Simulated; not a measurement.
**H_F in ZnF2 (P4_2/mnm): charge-transition levels and formation energies**

Aim: at which Fermi levels does H_F in ZnF2 (P4_2/mnm) change its charge? The model is a cell of 72 host atoms with 1 F taken out and 1 H put in.

Method: place-levels on PBEsol runs: charge-transition levels and formation energies with image-charge correction and potential alignment at the atomic sites.

## Step 1: Set-up

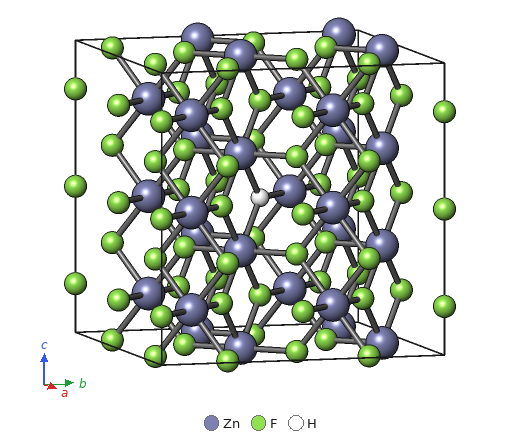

The starting structure, seen slightly off an axis (zinc blue, fluorine green, hydrogen white). Bonds to atoms that aren't drawn are left out. Some periodic images of atoms are drawn too.

The cell holds 72 atoms: 24 Zn, 47 F and 1 H. Its edges and angles: a = 9.434 Å, b = 9.434 Å, c = 9.386 Å, α = 90.0°, β = 90.0°, γ = 90.0°. It derives from ZnF2 (space group P4_2/mnm). Nearest the centre at fractional (0.402, 0.598, 0.500): H28 at 0.00 Å, Zn25 at 2.03 Å, Zn68 at 2.04 Å, Zn62 at 2.04 Å, F48 at 2.62 Å, F15 at 2.88 Å, F29 at 2.88 Å, F35 at 2.88 Å.

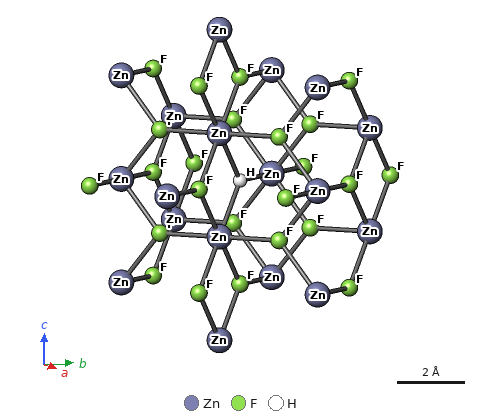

The atoms within 5 Å of the centre.

Structure file:

```xyz
72
Lattice="9.4344 0.0000 0.0000 0.0000 9.4344 0.0000 0.0000 0.0000 9.3858" Properties=species:S:1:pos:R:3 pbc="T T T"
Zn    2.3586    2.3586    1.5643
Zn    0.0000    0.0000    0.0000
F     3.2839    3.2839    0.0000
F     3.7919    0.9253    1.5643
F     1.4333    1.4333    0.0000
F     0.9253    3.7919    1.5643
Zn    2.3586    2.3586    4.6929
Zn    0.0000    0.0000    3.1286
F     3.2839    3.2839    3.1286
F     3.7919    0.9253    4.6929
F     1.4333    1.4333    3.1286
F     0.9253    3.7919    4.6929
Zn    2.3586    2.3586    7.8215
Zn    0.0000    0.0000    6.2572
F     3.2839    3.2839    6.2572
F     3.7919    0.9253    7.8215
F     1.4333    1.4333    6.2572
F     0.9253    3.7919    7.8215
Zn    2.3586    7.0758    1.5643
Zn    0.0000    4.7172    0.0000
F     3.2839    8.0011    0.0000
F     3.7919    5.6425    1.5643
F     1.4333    6.1504    0.0000
F     0.9253    8.5090    1.5643
Zn    2.3586    7.0758    4.6929
Zn    0.0000    4.7172    3.1286
F     3.2839    8.0011    3.1286
H     3.7919    5.6425    4.6929
F     1.4333    6.1504    3.1286
F     0.9253    8.5090    4.6929
Zn    2.3586    7.0758    7.8215
Zn    0.0000    4.7172    6.2572
F     3.2839    8.0011    6.2572
F     3.7919    5.6425    7.8215
F     1.4333    6.1504    6.2572
F     0.9253    8.5090    7.8215
Zn    7.0758    2.3586    1.5643
Zn    4.7172    0.0000    0.0000
F     8.0011    3.2839    0.0000
F     8.5090    0.9253    1.5643
F     6.1504    1.4333    0.0000
F     5.6425    3.7919    1.5643
Zn    7.0758    2.3586    4.6929
Zn    4.7172    0.0000    3.1286
F     8.0011    3.2839    3.1286
F     8.5090    0.9253    4.6929
F     6.1504    1.4333    3.1286
F     5.6425    3.7919    4.6929
Zn    7.0758    2.3586    7.8215
Zn    4.7172    0.0000    6.2572
F     8.0011    3.2839    6.2572
F     8.5090    0.9253    7.8215
F     6.1504    1.4333    6.2572
F     5.6425    3.7919    7.8215
Zn    7.0758    7.0758    1.5643
Zn    4.7172    4.7172    0.0000
F     8.0011    8.0011    0.0000
F     8.5090    5.6425    1.5643
F     6.1504    6.1504    0.0000
F     5.6425    8.5090    1.5643
Zn    7.0758    7.0758    4.6929
Zn    4.7172    4.7172    3.1286
F     8.0011    8.0011    3.1286
F     8.5090    5.6425    4.6929
F     6.1504    6.1504    3.1286
F     5.6425    8.5090    4.6929
Zn    7.0758    7.0758    7.8215
Zn    4.7172    4.7172    6.2572
F     8.0011    8.0011    6.2572
F     8.5090    5.6425    7.8215
F     6.1504    6.1504    6.2572
F     5.6425    8.5090    7.8215
```

The host's dielectric constants go in as inputs: (2.57, 2.57, 2.68) for the electrons alone, (8.79, 8.79, 6.75) with the ions, from a response run on this crystal (DFPT, PBEsol) at that run's own cell.

The cell's shortest repeat is 9.4 Å.

## Step 2: Charge states

Levels follow from differences of total energies between charge states, each relaxed by itself.

Random displacements of about 0.05 Å break the site symmetry at the start, so that the relaxation can reach a distorted minimum if there is one. Forces are taken at one point at (¼, ¼, ¼). The cell holds 1 electron more than the neutral one, with a uniform background that keeps it neutral on the whole. The electron count is odd, so at least one spin is unpaired; this run locks the moment at 1 μB.

The sampling was tested on the host first: at the k-points planned (1x1x1 shifted 0.25 0.25 0.25) its energy lies 0.000 eV an atom from the dense-mesh value, under the bound of 0.02 eV set for this test; that bounds the host's error, not the defect's.

One state's input; the others differ in charge, spin, start and seed, and in occupations where the table says so.

The input, qm1_M1.relax/input.yaml:

```yaml
crystal:
  lattice:
    - [4.71719313, 0.0, 0.0]
    - [0.0, 4.71719313, 0.0]
    - [0.0, 0.0, 3.12859684]
  atoms:
    - { symbol: Zn, position: [0.5, 0.5, 0.5] }
    - { symbol: Zn, position: [0.0, 0.0, 0.0] }
    - { symbol: F, position: [0.69616388, 0.69616388, 0.0] }
    - { symbol: F, position: [0.80383612, 0.19616388, 0.5] }
    - { symbol: F, position: [0.30383612, 0.30383612, 0.0] }
    - { symbol: F, position: [0.19616388, 0.80383612, 0.5] }
  supercell: [2, 2, 3]
  defects: [{ substitution: { at: 27, symbol: H } }]
total_charge: -1
basis:
  ecutwfc: 420
  xc_grid: 2
hamiltonian:
  xc: pbesol
kpoints:
  mp_grid: { grid: [1, 1, 1], shift: [0.25, 0.25, 0.25] }
magnetization:
  spin_polarized: true
  initial_magnetization: 1
  spin_locking: { lock_magnetization: hard }
scf:
  occupations: { method: fixed }
  max_iter: 100
output:
  forces: true
  charged_corrections: { epsilon: [2.57, 2.57, 2.68], static_epsilon: [8.79, 8.79, 6.75] }
relax:
  f_tol: 0.02
  max_steps: 80
  random_displacement: { amplitude: 0.05, seed: 1962 }
checkpoint:
  write: "../qm1_M1.relax.run"
  compress: false
  write_wavefunctions: true
  write_every: 100000
```

On the command line:

```sh
$ dft run input.yaml --threads 4 --pin off --max-ram 7536MiB --backend cpu --events-out ev --progress --plain --runs-dir out
```

The relaxed structure is kept and the sampling changed to a 2×2×2 shifted mesh.

The run of this state that the levels use, under PBEsol:

The input, qm1_M1.point/input.yaml:

```yaml
crystal:
  checkpoint: "../qm1_M1.relax.run"
  host: checkpoint
total_charge: -1
basis:
  ecutwfc: 420
  xc_grid: 2
hamiltonian:
  xc: pbesol
kpoints:
  mp_grid: { grid: [2, 2, 2], shift: [0.5, 0.5, 0.5] }
magnetization:
  spin_polarized: true
  initial_magnetization: 1
  spin_locking: { lock_magnetization: hard }
scf:
  occupations: { method: fermi_dirac, width: 0.01 }
  max_iter: 100
output:
  forces: true
  eigenvalues: true
  charged_corrections:
    epsilon: [2.57, 2.57, 2.68]
    static_epsilon: [8.79, 8.79, 6.75]
    defect_position: [0.401918, 0.598082, 0.5]
  eigenstates: { localisation: true }
  populations: true
  efg: {}
  band_densities: [{ bands: [v1, v1] }, { bands: [c1, c1] }]
  write_density: true
  write_potential: true
  volumetric_format: npy
  elf: true
checkpoint:
  read: "../qm1_M1.relax.run"
  write: "../qm1_M1.point.run"
  compress: false
  write_wavefunctions: false
  write_every: 100000
```

Relaxations under PBEsol at one point at (¼, ¼, ¼); times on 4 threads of Arm Neoverse V2, shared host:

```tsv
charge	moment (μB)	occupations	outcome	steps	largest displacement against the far atoms (Å)	time
−1	1	fixed	converged	5	0.17	3.3 min
0	0	fixed	converged	6	0.16	1.7 min
+1	1	fixed	converged	10	0.29	6.5 min
```

Single points under PBEsol at a 2×2×2 shifted mesh; times on 4 threads of Arm Neoverse V2, shared host:

```tsv
charge	moment (μB)	occupations	outcome	time
−1	1	fermi-dirac	converged	4.7 min
0	0	fermi-dirac	converged	1.8 min
+1	1	fermi-dirac	converged	4.5 min
```

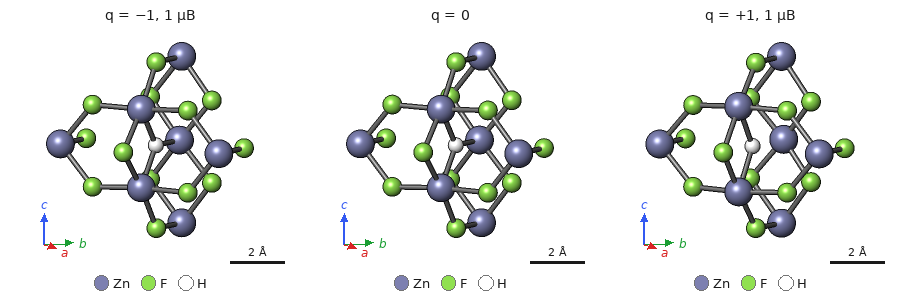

The structures near the centre after relaxation with PBEsol, by charge.

Distances (Å) from H28 to the nearest atoms after relaxation with PBEsol:

```tsv
charge	moment (μB)	1.	2.	3.	4.	5.	6.
−1	1	Zn 1.88	Zn 1.88	Zn 1.88	F 2.58	F 2.83	F 2.83
0	0	Zn 1.88	Zn 1.89	Zn 1.89	F 2.59	F 2.84	F 2.84
+1	1	Zn 1.94	Zn 1.94	F 2.31	Zn 2.47	F 2.69	F 2.69
```

## Step 3: Levels against the band edges, PBEsol

A charged cell interacts with its images and the background, and its potential has another zero than the host's. place-levels removes the first by a point-charge model, screened by the static dielectric constant since the ions have relaxed around the charge, and the second by comparing potentials at atoms far from the defect.

The host is a run of the defect-free crystal in the same cutoffs, grids and k-points, so that basis and sampling errors cancel in part in the differences. Its band edges come from a run of the primitive cell that searches the zone for them. The host is run in a cell of 18 atoms on a matching mesh. Chemical potentials are energies per atom of F (F2 molecule) and H (H2 molecule), run with the same functional and cutoff.

The input, levels.point.yaml:

```yaml
host:
  run: host.point.run
  levels_from: { run: edges.point.run }
states: [qm1_M1.point.run, q0.point.run, qp1_M1.point.run]
geometry_from:
  qm1_M1.point.run: qm1_M1.relax.run
  q0.point.run: q0.relax.run
  qp1_M1.point.run: qp1_M1.relax.run
  host.point.run: host.relax.run
chemical_potentials:
  F:
    energy: -797.642924
    dataset: <sha256 of the dataset>
  H:
    energy: -15.609288
    dataset: "<sha256 of the dataset>"
epsilon: [2.57, 2.57, 2.68]
static_epsilon: [8.79, 8.79, 6.75]
vertical:
  - { from: qm1_M1.point.run, to: qm1_M1.point_neutral.run }
  - { from: qp1_M1.point.run, to: qp1_M1.point_neutral.run }
```

On the command line:

```sh
$ dft place-levels levels.point.yaml -- --threads 4 --pin off --max-ram 7536MiB
```

Numbers of over 12 decimals in the logs are rounded to 6 here.

Output:

```text
[... repeated set-up lines and file paths are left out, and long positions are rounded to six places ...]
(+1/0) 0.378 eV above the valence edge, 3.076 eV under the conduction edge
(0/-1) 3.480 eV above the valence edge (+4.372 eV without the band-filling correction), in the conduction band
formation energy of charge +1: +3.557 eV with the Fermi level at the valence edge
formation energy of charge 0: +3.935 eV with the Fermi level at the valence edge
formation energy of charge -1: +7.416 eV with the Fermi level at the valence edge
vertical -1 to 0: no energy, since no alignment is typed
  the change from vertical[0].from (qm1_M1.point.run) to vertical[0].to (qm1_M1.point_neutral.run): by its potential at epsilon [2.57, 2.57, 2.68] it stands at 0.923 0.076 1.000, with an rms radius of about 6.1 Å (3.5 3.5 3.5 Å across the planes of the cell's [...]
vertical +1 to 0: no energy, since no alignment is typed
  the change from vertical[1].from (qp1_M1.point.run) to vertical[1].to (qp1_M1.point_neutral.run): by its potential at epsilon [2.57, 2.57, 2.68] it stands at 0.448 0.552 0.500, with an rms radius of about 2.1 Å (1.2 1.2 1.3 Å across the planes of the cell's [...]
  edges by pbesol of host.levels_from (edges.point.run), its mesh sampled to repeats of 28.16 Å (the valence edge +0.059 eV and the conduction edge -0.673 eV from those of the host's own run), gap 3.453 eV; the host is sampled to repeats of 26.62 Å
  the defect's cells are sampled to repeats of 26.62 Å, like sampling
  charge +1: -116411.9372 eV with its correction of +0.159 eV, at epsilon [8.79, 8.79, 6.75], aligned at sites: -0.1088 eV, mean over 39 atomic sites at or beyond 4.69 Å from the defect at [0.4019, 0.5981, 0.5000], with +0.000000 for the charge's moments and [...]
  charge 0: +0.000 eV for its dipole among its images, +0.000 omitted
  charge -1: -116400.0971 eV with its correction of +0.236 eV, at epsilon [8.79, 8.79, 6.75], aligned at sites: +0.0317 eV, mean over 39 atomic sites at or beyond 4.69 Å from the defect at [0.4019, 0.5981, 0.5000], with +0.000000 for the charge's moments and [...]
  of states[2] (qp1_M1.point.run): its displacements don't fall off away from the defect: farther atoms stand 0.031 Å off the host's places. [...]
  of states[1] (q0.point.run): its displacements don't fall off away from the defect: farther atoms stand 0.027 Å off the host's places. [...]
  of states[0] (qm1_M1.point.run): it parts from the run at its places by a charge that spreads by about 3.5 Å along one vector (1.6 Å or more is wide), by its potential at epsilon [2.57, 2.57, 2.68], taken for that of held ions (one typed too small widens [...]
  of vertical[0].from (qm1_M1.point.run): its displacements don't fall off away from the defect: farther atoms stand 0.028 Å off the host's places. [...]
  of vertical[0].to (qm1_M1.point_neutral.run): its displacements don't fall off away from the defect: farther atoms stand 0.028 Å off the host's places. [...]
  of vertical[1].from (qp1_M1.point.run): its displacements don't fall off away from the defect: farther atoms stand 0.031 Å off the host's places. [...]
  of vertical[1].to (qp1_M1.point_neutral.run): its displacements don't fall off away from the defect: farther atoms stand 0.031 Å off the host's places. [...]
```

The job ended after 0.32 s (4 threads of Arm Neoverse V2, shared host).

Levels between the charges placed, in eV above the valence top:

```tsv
	gap (eV)	(+1/0)	(0/−1)
PBEsol	3.45	0.38	3.48
```

Corrections by state:

```tsv
charge	moment (μB)	image terms and alignment (eV)	band filling (eV)	ε used	over the lowest of its charge, as the program ranks them, band filling apart (eV)
+1	1.0	0.159	-	principal values (6.75, 8.79, 8.79)	0.000
0	0.0	0.000	-	-	0.000
−1	1.0	0.236	-0.892	principal values (6.75, 8.79, 8.79)	0.000
```

The charged structures listed were also run neutral, and place-levels reads from each pair, by the potential or the spins, how wide the charge is by which they differ; that can be the carrier of either run.

```tsv
charge	rms radius (Å)	spread where it is widest against the cell (Å)	wide from (Å)	reading
+1	2.1	1.28	1.63	narrow
−1	6.1	3.55	1.63	wide
```

The neutral runs of these pairs need not share the spin of the lowest neutral state, and very wide values only mean spread over the cell.

From the program's caveats on the states, each cut to its opening words:

- charge +1 (1 μB): its displacements don't fall off away from the defect: farther atoms stand 0.031 Å off the host's places
- charge 0: its displacements don't fall off away from the defect: farther atoms stand 0.027 Å off the host's places
- charge −1 (1 μB): it parts from the run at its places by a charge that spreads by about 3.5 Å along one vector (1.6 Å or more is wide), by its potential at epsilon [2.57, 2.57, [...]
- charge −1 (1 μB): a band-filling correction moves a carrier to the host's band edge, which changes its energy by -0.892 eV
- charge −1 (1 μB): its alignment with the host at atomic sites is doubtful: the mean over the far sites moves by -0.0711 eV from their farther parts to their nearer, more than [...]
- charge −1 (1 μB): its displacements don't fall off away from the defect: farther atoms stand 0.028 Å off the host's places

The host's formation energy from the elements is -2.298 eV per atom; it sets how far the chemical potentials can move.

Limit set by the element alone; other compounds of these elements are not counted. Chemical potentials from the elements' reference states: F 0.00 eV, Zn -6.89 eV, H 0.00 eV. Formation energies (F-rich), with the Fermi level at the valence top and at the conduction bottom (gap 3.45 eV):

```tsv
charge	at valence top (eV)	at conduction bottom (eV)	correction included (eV)
+1	3.56	7.01	0.16
0	3.94	3.94	0.00
−1	7.42	3.96	-0.66
```

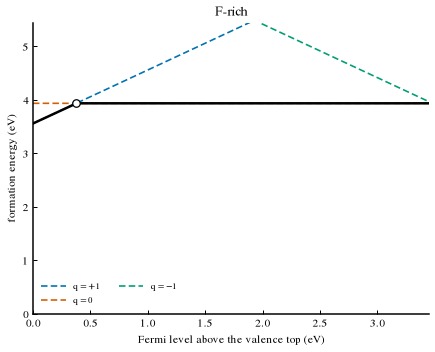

Formation energy against Fermi level; the thick line follows the lowest charge state and circles mark the transition levels.

Limit set by the element alone; other compounds of these elements are not counted. Chemical potentials from the elements' reference states: Zn 0.00 eV, F -3.45 eV, H 0.00 eV. Formation energy by charge state (Zn-rich; gap 3.45 eV):

```tsv
charge	at valence top (eV)	at conduction bottom (eV)	correction included (eV)
+1	0.11	3.56	0.16
0	0.49	0.49	0.00
−1	3.97	0.52	-0.66
```

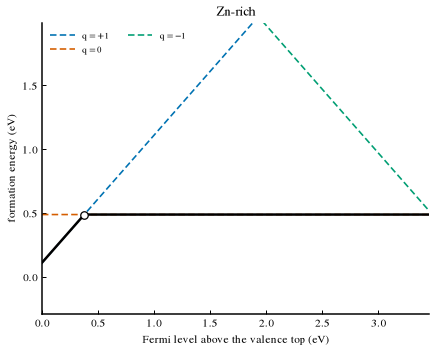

Formation energy against Fermi level; the thick line follows the lowest charge state and circles mark the transition levels.

Charge transition levels, in eV, zero at the valence-band top of the host:

```tsv
	conduction bottom	valence top
H_F	3.45	0.00
```

```tsv
	level	energy (eV)
H_F	(+1/0)	0.38
H_F	(0/−1)	3.48
```

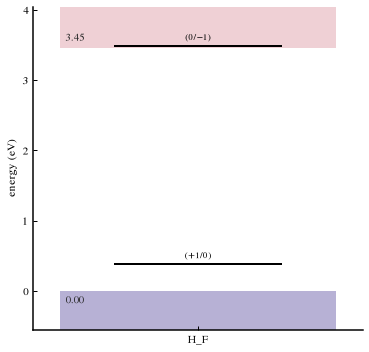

Charge transition levels. Shaded: valence and conduction bands.

## Step 4: Effect of the sampling

The relaxations' own energies give the levels at their sampling, for comparison.

The input, levels.relax_mesh.yaml:

```yaml
host:
  run: host.relax.run
  levels_from: { run: edges.relax.run }
states: [qm1_M1.relax.run, q0.relax.run, qp1_M1.relax.run]
chemical_potentials:
  F:
    energy: -797.642924
    dataset: <sha256 of the dataset>
  H:
    energy: -15.609288
    dataset: "<sha256 of the dataset>"
```

On the command line:

```sh
$ dft place-levels levels.relax_mesh.yaml -- --threads 4 --pin off --max-ram 7536MiB
```

Output:

```text
(+1/0) 0.373 eV above the valence edge, 3.081 eV under the conduction edge
[...]
formation energy of charge +1: +3.565 eV with the Fermi level at the valence edge
formation energy of charge 0: +3.937 eV with the Fermi level at the valence edge
formation energy of charge -1: +7.417 eV with the Fermi level at the valence edge
  edges by pbesol of host.levels_from (edges.relax.run), its mesh sampled to repeats of 28.16 Å (the valence edge +0.059 eV and the conduction edge -0.673 eV from those of the host's own run), gap 3.453 eV; the host is sampled to repeats of 13.31 Å
[... the lines on each state left out ...]
```

The job ended after 0.11 s (4 threads).

Levels between neighbouring charges, in eV above the valence top:

```tsv
	gap (eV)	(+1/0)	(0/−1)
one point at (¼, ¼, ¼)	3.45	0.37	3.48
a 2×2×2 shifted mesh	3.45	0.38	3.48
```

Going from one point at (¼, ¼, ¼) to a 2×2×2 shifted mesh moves the levels that carry no band-filling term by up to 0.01 eV and formation energies against the elements by up to 0.01 eV; band-filling terms, which differ between samplings, are in these energies.

## Step 5: A changed set-up

The levels are placed again with one choice changed, to see how much they rest on it.

levels.try1.yaml is levels.point.yaml with these lines changed:

```diff
-epsilon: [2.57, 2.57, 2.68]
-static_epsilon: [8.79, 8.79, 6.75]
+epsilon: 3.47
+static_epsilon: 10.71
```

On the command line:

```sh
$ dft place-levels levels.try1.yaml -- --threads 4 --pin off --max-ram 7536MiB
```

Output:

```text
(+1/0) 0.420 eV above the valence edge, 3.034 eV under the conduction edge
[...]
formation energy of charge +1: +3.516 eV with the Fermi level at the valence edge
formation energy of charge 0: +3.935 eV with the Fermi level at the valence edge
formation energy of charge -1: +7.416 eV with the Fermi level at the valence edge
vertical -1 to 0: no energy, since no alignment is typed
vertical +1 to 0: no energy, since no alignment is typed
[...]
[... the lines on each state left out ...]
```

Elapsed: 0.32 s, on 4 threads of Arm Neoverse V2, shared host.

The change: single dielectric constants in place of the tensors, a third over their means.

Levels in eV above the valence top; the changed ones are not the defect's:

```tsv
	gap (eV)	(+1/0)	(0/−1)
changed	3.45	0.42	3.48
as set up	3.45	0.38	3.48
```

The largest shift is 0.04 eV, band-filling terms included.

## Step 6: What came out

```
gap of the host                                                          : 3.45 eV (PBEsol)
level (plus 1/0)                                                         : 0.38 eV above the valence top
level (0/minus 1)                                                        : 3.48 eV above the valence top, past the conduction bottom (4.37 eV above the valence top without the band-filling term)
lowest of the charges placed, just above the valence top (0.02 eV)       : +1
lowest of the charges placed, just below the conduction bottom (0.02 eV) : 0
lowest formation energy at mid-gap of the charges run, F-rich            : 3.94 eV
lowest formation energy at mid-gap of the charges run, Zn-rich           : 0.49 eV
```

In words: Of the charges placed (−1, 0 and +1), the lowest changes at 0.38 eV (+1/0) above the valence top, in a gap of 3.45 eV. Charges above +1 were not placed, so these runs say nothing of levels that involve them. States placed: +1 at 1 μB; 0 at 0 μB; −1 at 1 μB. Other spin states or structures, where not listed, weren't placed. The program finds carriers beyond a band edge of the host and adds a band-filling term at charge −1 (-0.89 eV); steps to such a charge show no bound level, and a defect level inside a band would be read the same way. H is taken at its element; compounds, which aren't counted here, bound the chemical potentials and would shift these formation energies. Going from one point at (¼, ¼, ¼) to a 2×2×2 shifted mesh moves the levels that carry no band-filling term by up to 0.01 eV and formation energies against the elements by up to 0.01 eV; band-filling terms, which differ between samplings, are in these energies. The program doubts the alignment of potentials for at least one state, a sign that the cell is small. Keep in mind: PBEsol makes the gap too small and tends to spread out bound carriers; where a gas molecule sets a chemical potential or the host's formation energy, its binding is uncorrected.

[Logs are printed without paths, hosts, clocks, repeated set-up lines and the standing remarks that a program may print on its own settings, such as how far it seeks lower states.]

[Hosts, paths, dates, database ids (printed as entryN), source tags and the programs' standing remarks are cut or masked in the printed files.]

[Where a table of states has a column of steps, it counts the stored structures, which are thinned; the runs took as many ionic steps or more.]

[A defect's name tells the site on which it was built; relaxed atoms can leave that site.]

[For some hosts the program warned that the k-mesh of the response run may be too coarse for force constants and the static dielectric constant; such warnings are not shown here.]
